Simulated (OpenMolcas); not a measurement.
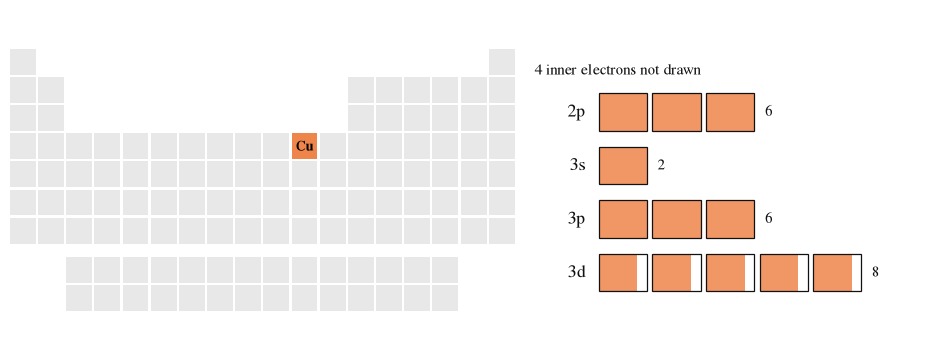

Left, the place of copper in the periodic table; right, the outer shells of the leading configuration of the lowest level: a box for each of the 2l + 1 orbitals, shaded by the share of the shell that is filled, with the electron count at the right.

## Run report: Cu³⁺, multiconfigurational calculation

System: Cu³⁺, among 6 point charges of −2 e at 1.93 Å, tetragonal octahedron (D4h), axial distortion 0.95, whose field is part of the energies.
Method: state-averaged CASSCF, active space 8 electrons in the shell 3d, basis ANO-RCC-VDZP, DKH2 scalar Hamiltonian, spin-orbit coupling by RASSI with atomic mean-field integrals (OpenMolcas).

### The input
```
&GATEWAY
Coord
1

Cu 0.0 0.0 0.0
Basis=ANO-RCC-VDZP
Group=XYZ
NoMove
AngMom=0.0 0.0 0.0
AMFI
XField
3 Angstrom 0
1.930000 0.000000 0.000000 -2.000000
0.000000 1.930000 0.000000 -2.000000
0.000000 0.000000 1.833500 -2.000000
&SEWARD
&RASSCF
FileOrb=start.orb
Symmetry=1
Spin=3
nActEl=8 0 0
Inactive=3 6
Ras2=5 0
CIRoot=10 10 1
SDav=10
CIMx=300
Iter=120 100
PrWF=0.3
OrbListing=Nothing
MaxOrb=0
>>> COPY $Project.JobIph JOB001
&RASSCF
FileOrb=start.orb
Symmetry=1
Spin=1
nActEl=8 0 0
Inactive=3 6
Ras2=5 0
CIRoot=15 15 1
SDav=15
CIMx=300
Iter=120 100
PrWF=0.3
OrbListing=Nothing
MaxOrb=0
>>> COPY $Project.JobIph JOB002
&RASSI
NrOfJobIphs=2 10 15
1 2 3 4 5 6 7 8 9 10
1 2 3 4 5 6 7 8 9 10 11 12 13 14 15
IphNames
JOB001
JOB002
EJob
SpinOrbit
DIPRint=1.0
SOCoupling=1000.0
Subsets=2
Property=9
'ANGMOM' 1 'ANGMOM' 2 'ANGMOM' 3 'MLTPL  1' 1 'MLTPL  1' 2 'MLTPL  1' 3
'AMFI' 1 'AMFI' 2 'AMFI' 3
SOProperty=3
'ANGMOM' 1 'ANGMOM' 2 'ANGMOM' 3
```

The file start.orb holds starting orbitals from an earlier step. A driver script formed the levels outside the program, from RASSI's spin-orbit matrix and the active-space energies, averaged over the components of each term or state.

Hardware: 1 thread of Intel Xeon (Granite Rapids), 64 GiB of memory available, shared host.

Launched with:
```bash
OMP_NUM_THREADS=1 MOLCAS_MEM=1689 MOLCAS_PROJECT=a pymolcas a.inp > a.log  # once for each step of the input, in one work folder
```

### Output (extracts)
```
--- SEWARD ---
Basis set label: CU.ANO-RCC...5S4P2D1F.

      Electronic valence basis set:
      ------------------
      Associated Effective Charge  29.000000 au
      Associated Actual Charge     29.000000 au
      Nuclear Model: Point charge

      Shell  nPrim  nBasis  Cartesian Spherical Contaminant
         s      21       5        X
         p      15       4        X
         d      10       2                 X
         f       6       1                 X
                  Relativistic Douglas-Kroll-Hess integrals:
                    - DKH order of Hamiltonian: 2
                    - DKH order of Properties : 0
                  Atomic mean-field integrals
--- RASSCF ---
Wave function specifications:
      -----------------------------

      Number of closed shell electrons          18
      Number of electrons in active shells       8
      Max number of holes in RAS1 space          0
      Max nr of electrons in RAS3 space          0
      Number of inactive orbitals                9
      Number of active orbitals                  5
      Number of secondary orbitals              20
      Spin quantum number                      1.0
      State symmetry                             1
Orbital specifications:
      -----------------------

      Symmetry species                           1   2
                                                ag  au
      Frozen orbitals                            0   0
      Inactive orbitals                          3   6
      Active orbitals                            5   0
      RAS1 orbitals                              0   0
      RAS2 orbitals                              5   0
      RAS3 orbitals                              0   0
      Secondary orbitals                         7  13
      Deleted orbitals                           0   0
      Number of basis functions                 15  19
      Number of CSFs                            10
      Number of root(s) required                10
      Iter CI   SX   CI       RASSCF       Energy    max ROT     max BLB   max BLB  Level Ln srch  Step   QN
          iter iter root      energy       change     param      element    value   shift minimum  type update
 Nr of preliminary CI iterations:   1
      Total energies have been shifted. Add                -1000.00 au
        1   1    7    0  -660.52148256    0.00E+00  -1.53E-01*   6  13 1  7.92E-01*  0.00   0.00    SX    NO
        2   1    7    0  -660.82181508   -3.00E-01*  7.54E-02    4  10 2  4.84E-01*  0.29   0.00    SX    NO
        3   1    7    0  -660.88971911   -6.79E-02* -5.35E-02    6  12 2 -2.42E-01*  0.00   0.00    SX    NO
        4   1    6    0  -660.90562039   -1.59E-02* -4.15E-02    4  10 2  1.92E-01*  0.17   0.00    SX    NO
        5   1    7    0  -660.91732539   -1.17E-02*  1.62E-02    6  12 2 -1.43E-01*  0.00   0.58    LS   YES
        6   1    6    0  -660.93086195   -1.35E-02* -1.39E-03    6  12 2 -1.14E-02*  0.06   1.08    QN   YES
        7   1    5    0  -660.93093746   -7.55E-05*  1.46E-04    6  13 1  3.45E-04*  0.06   1.02    QN   YES
        8   1    4    0  -660.93093760   -1.37E-07*  5.64E-05    6   9 1  6.01E-05   0.06   1.29    QN   YES
        9   1    3    0  -660.93093761   -9.68E-09  -2.84E-06    5  11 2  7.00E-06   0.06   1.02    QN   YES
      Convergence after  9 iterations
       10   1    3    0  -660.93093761   -3.37E-11  -2.84E-06    6  13 1 -1.27E-06   0.06   1.02    QN   YES
      Natural orbitals and occupation numbers for root  1
      sym 1:   2.000000   2.000000   1.000000   2.000000   1.000000
      Natural orbitals and occupation numbers for root  2
      sym 1:   2.000000   1.000000   1.000000   2.000000   2.000000
      Natural orbitals and occupation numbers for root  3
      sym 1:   1.939597   2.000000   1.939597   1.060403   1.060403
::    RASSCF root number  1 Total energy:  -1660.98038856
::    RASSCF root number  2 Total energy:  -1660.96532808
::    RASSCF root number  3 Total energy:  -1660.96417939
::    RASSCF root number  4 Total energy:  -1660.96417939
::    RASSCF root number  5 Total energy:  -1660.95241942
::    RASSCF root number  6 Total energy:  -1660.95111486
::    RASSCF root number  7 Total energy:  -1660.95111486
::    RASSCF root number  8 Total energy:  -1660.86265701
::    RASSCF root number  9 Total energy:  -1660.86265701
::    RASSCF root number 10 Total energy:  -1660.85533751
--- RASSCF ---
Wave function specifications:
      -----------------------------

      Number of closed shell electrons          18
      Number of electrons in active shells       8
      Max number of holes in RAS1 space          0
      Max nr of electrons in RAS3 space          0
      Number of inactive orbitals                9
      Number of active orbitals                  5
      Number of secondary orbitals              20
      Spin quantum number                      0.0
      State symmetry                             1
Orbital specifications:
      -----------------------

      Symmetry species                           1   2
                                                ag  au
      Frozen orbitals                            0   0
      Inactive orbitals                          3   6
      Active orbitals                            5   0
      RAS1 orbitals                              0   0
      RAS2 orbitals                              5   0
      RAS3 orbitals                              0   0
      Secondary orbitals                         7  13
      Deleted orbitals                           0   0
      Number of basis functions                 15  19
      Number of CSFs                            15
      Number of root(s) required                15
      Iter CI   SX   CI       RASSCF       Energy    max ROT     max BLB   max BLB  Level Ln srch  Step   QN
          iter iter root      energy       change     param      element    value   shift minimum  type update
 Nr of preliminary CI iterations:   1
      Total energies have been shifted. Add                -1000.00 au
        1   1    5    0  -660.83431588    0.00E+00   3.17E-03    7  14 1 -1.22E-02*  0.06   0.00    SX    NO
        2   1    6    0  -660.83439935   -8.35E-05* -1.93E-03    6  12 2 -1.08E-02*  0.05   0.00    SX    NO
        3   1    6    0  -660.83441977   -2.04E-05* -1.68E-03    6  12 2  7.19E-03*  0.06   0.00    SX    NO
        4   1    6    0  -660.83443290   -1.31E-05* -1.36E-03    6  12 2 -6.13E-03*  0.05   0.00    SX    NO
        5   1    6    0  -660.83444145   -8.55E-06* -6.11E-04    6  12 2  4.98E-03*  0.05   0.55    LS   YES
        6   1    4    0  -660.83445892   -1.75E-05* -3.46E-06    7  14 1 -1.88E-05   0.05   1.00    QN   YES
        7   1    3    0  -660.83445892   -5.15E-10  -1.13E-06    6  12 2 -4.42E-06   0.05   1.14    QN   YES
      Convergence after  7 iterations
        8   1    3    0  -660.83445892   -1.41E-11  -1.13E-06    6   9 1  2.74E-07   0.05   1.14    QN   YES
      Natural orbitals and occupation numbers for root  1
      sym 1:   1.788180   2.000000   1.211820   1.788180   1.211820
      Natural orbitals and occupation numbers for root  2
      sym 1:   1.742440   1.958262   0.995199   1.958262   1.345836
      Natural orbitals and occupation numbers for root  3
      sym 1:   1.692452   1.307548   2.000000   1.307548   1.692452
::    RASSCF root number  1 Total energy:  -1660.88804246
::    RASSCF root number  2 Total energy:  -1660.88673171
::    RASSCF root number  3 Total energy:  -1660.87785930
::    RASSCF root number  4 Total energy:  -1660.87514874
::    RASSCF root number  5 Total energy:  -1660.87514874
::    RASSCF root number  6 Total energy:  -1660.83959856
::    RASSCF root number  7 Total energy:  -1660.83831247
::    RASSCF root number  8 Total energy:  -1660.83831247
::    RASSCF root number  9 Total energy:  -1660.83114864
::    RASSCF root number 10 Total energy:  -1660.82780616
::    RASSCF root number 11 Total energy:  -1660.82694523
::    RASSCF root number 12 Total energy:  -1660.82375612
::    RASSCF root number 13 Total energy:  -1660.82362579
::    RASSCF root number 14 Total energy:  -1660.82362579
::    RASSCF root number 15 Total energy:  -1660.64082167
--- RASSI ---
SPIN-FREE ENERGIES:
  (Shifted by EMIN (a.u.) =      -1660.9803885590)

 SF State       Relative EMIN(au)   Rel lowest level(eV)    D:o, cm**(-1)      L_eff

     1             0.0000000000        0.0000000000              0.0000         3.0
     2             0.0150604765        0.4098164428           3305.3925         3.0
     3             0.0162091717        0.4410740316           3557.5020         3.0
     4             0.0162091717        0.4410740316           3557.5020         3.0
     5             0.0279691418        0.7610791194           6138.5171         3.0
     6             0.0292736973        0.7965778848           6424.8339         3.0
     7             0.0292736973        0.7965778848           6424.8339         3.0
    11             0.0923460972        2.5128653188          20267.6256         2.1
    12             0.0936568450        2.5485325842          20555.3015         2.2
    13             0.1025292617        2.7899633422          22502.5719         2.0
    14             0.1052398211        2.8637214216          23097.4710         2.1
    15             0.1052398211        2.8637214216          23097.4710         2.1
     8             0.1177315487        3.2036386440          25839.0882         1.0
     9             0.1177315487        3.2036386440          25839.0882         1.0
    10             0.1250510533        3.4028125123          27445.5338         1.0
    16             0.1407899953        3.8310909417          30899.8323         3.9
    17             0.1420760841        3.8660872004          31182.0962         4.0
    18             0.1420760841        3.8660872004          31182.0962         4.0
    19             0.1492399188        4.0610250735          32754.3762         3.9
    20             0.1525823944        4.1519784675          33487.9648         4.0
    21             0.1534433320        4.1754057752          33676.9187         4.0
    22             0.1566324350        4.2621856882          34376.8459         3.9
    23             0.1567627693        4.2657322637          34405.4510         4.0
    24             0.1567627693        4.2657322637          34405.4510         4.0
    25             0.3395668863        9.2400856982          74526.3172         0.1
     Dipole printing threshold changed to   1.00000000E+00
Eigenvalues of complex Hamiltonian:
   -----------------------------------
  (Shifted by EMIN (a.u.) =      -1660.9803885590)

 SO State       Relative EMIN(au)   Rel lowest level(eV)    D:o, cm**(-1)     J-value

     1            -0.0021519485        0.0000000000              0.0000         3.2
     2            -0.0021428925        0.0002464262              1.9876         2.8
     3            -0.0021428925        0.0002464262              1.9876         2.8
     4             0.0109849669        0.3574736783           2883.2197         3.4
     5             0.0124532957        0.3974289403           3205.4806         3.4
     6             0.0124532957        0.3974289403           3205.4806         3.4
     7             0.0128982365        0.4095363974           3303.1338         3.1
     8             0.0149645948        0.4657648719           3756.6470         2.3
     9             0.0169858308        0.5207655046           4200.2571         2.4
    10             0.0177811361        0.5424068633           4374.8064         2.4
    11             0.0177811361        0.5424068633           4374.8064         2.4
    12             0.0179693137        0.5475274370           4416.1066         2.4
    13             0.0224082858        0.6683180215           5390.3484         2.8
    14             0.0261222362        0.7693797596           6205.4663         2.5
    15             0.0274506142        0.8055267664           6497.0115         2.5
    16             0.0274506142        0.8055267664           6497.0115         2.5
    17             0.0321988681        0.9347333374           7539.1328         2.0
    18             0.0321988681        0.9347333374           7539.1328         2.0
    19             0.0328422547        0.9522407806           7680.3399         2.1
    20             0.0342295104        0.9899899308           7984.8073         1.7
    21             0.0348623568        1.0072105572           8123.7010         1.3
    22             0.0918259262        2.5572682470          20625.7594         1.2
    23             0.0932091869        2.5949086875          20929.3500         2.2
    24             0.1004024140        2.7906463693          22508.0809         1.1
    25             0.1030823978        2.8635724425          23096.2694         1.8
    26             0.1030823978        2.8635724425          23096.2694         1.8
    27             0.1169085393        3.2398009203          26130.7567         1.1
    28             0.1182617295        3.2766231017          26427.7476         1.0
    29             0.1191602018        3.3010717777          26624.9395         1.6
    30             0.1192292437        3.3029505044          26640.0924         1.5
    31             0.1192292437        3.3029505044          26640.0924         1.5
    32             0.1198615260        3.3201557834          26778.8624         1.0
    33             0.1261532119        3.4913612764          28159.7278         1.2
    34             0.1261532119        3.4913612764          28159.7278         1.2
    35             0.1262673532        3.4944672204          28184.7789         1.0
    36             0.1410582250        3.8969473465          31431.0000         3.7
    37             0.1422524914        3.9294449912          31693.1112         3.8
    38             0.1422524914        3.9294449912          31693.1112         3.8
    39             0.1494374871        4.1249586832          33270.0355         3.4
    40             0.1527262173        4.2144495912          33991.8283         3.5
    41             0.1535817130        4.2377288137          34179.5879         1.6
Weights of the five most important spin-orbit-free states for each spin-orbit state.

 SO State  Total energy (au)           Spin-free states, spin, and weights
 -------------------------------------------------------------------------------------------------------
    1        -0.002152       1 1.0  0.8985    3 1.0  0.0502    4 1.0  0.0502   20 0.0  0.0005   13 0.0  0.0005
    2        -0.002143       1 1.0  0.9008    2 1.0  0.0521    4 1.0  0.0426    6 1.0  0.0024    5 1.0  0.0009
    3        -0.002143       1 1.0  0.9008    2 1.0  0.0521    3 1.0  0.0426    7 1.0  0.0024    5 1.0  0.0009
    4         0.010985       2 1.0  0.5831    3 1.0  0.1693    4 1.0  0.1693    7 1.0  0.0384    6 1.0  0.0384
    5         0.012453       2 1.0  0.4893    4 1.0  0.4155    5 1.0  0.0528    6 1.0  0.0395    1 1.0  0.0009
    6         0.012453       2 1.0  0.4893    3 1.0  0.4155    5 1.0  0.0528    7 1.0  0.0395    1 1.0  0.0009
    7         0.012898       4 1.0  0.4216    3 1.0  0.4216    5 1.0  0.1261    7 1.0  0.0142    6 1.0  0.0142
    8         0.014965       4 1.0  0.4379    3 1.0  0.4379    7 1.0  0.0619    6 1.0  0.0619   21 0.0  0.0005
    9         0.016986       3 1.0  0.4286    4 1.0  0.4286    1 1.0  0.0967    6 1.0  0.0219    7 1.0  0.0219
   10         0.017781       2 1.0  0.3971    4 1.0  0.3915    1 1.0  0.0948    5 1.0  0.0636    3 1.0  0.0318
   11         0.017781       2 1.0  0.3971    3 1.0  0.3915    1 1.0  0.0948    5 1.0  0.0636    4 1.0  0.0318
   12         0.017969       2 1.0  0.3601    3 1.0  0.3196    4 1.0  0.3196    6 1.0  0.0003    7 1.0  0.0003
```

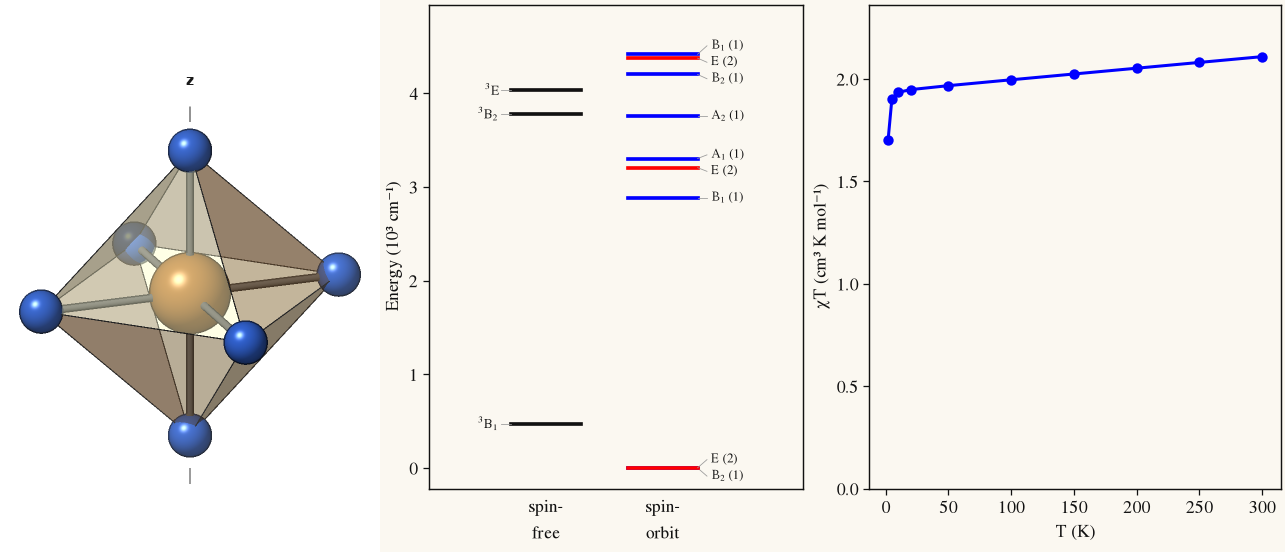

Cu³⁺ (3d⁸) among 6 point charges of −2 e at 1.93 Å, arranged as: tetragonal octahedron (D4h), axial distortion 0.95, with its levels and susceptibility. Labels give the representation in O, Td, D4 or D3 as the site allows (double group for half-integer spin) where it could be assigned and, in brackets, the degeneracy; spin-free states, where drawn, share the zero of the spin-orbit levels. Powder susceptibility by Van Vleck's formula. The ground level is B₂, non-degenerate, 100 % from states of spin multiplicity 3. The next level lies at 2.0 cm⁻¹ (E). The lowest spin-free state is ³B₁, from the free-ion F term; of the same spin there follow at 3,310 cm⁻¹ (³B₂) and 3,560 cm⁻¹ (³E) above it. χT is 1.70 cm³ K mol⁻¹ at 2 K and 2.11 at 300 K, an effective moment of 4.11 μB.

### Results in brief

| quantity | value |
| --- | --- |
| outcome | converged |
| energy of the lowest spin-free term | −1660.98039 hartree |
| energy of the lowest spin-orbit level | −1660.98254 hartree |
| largest spread among components of a term | 0.0 cm⁻¹ |
| wall time | 3.2 s |

### Notes

Without dynamic correlation the splittings between terms come out too large, often by 20 to 50 %. Caveats: point charges lack covalency, field too small at true ligand charges.
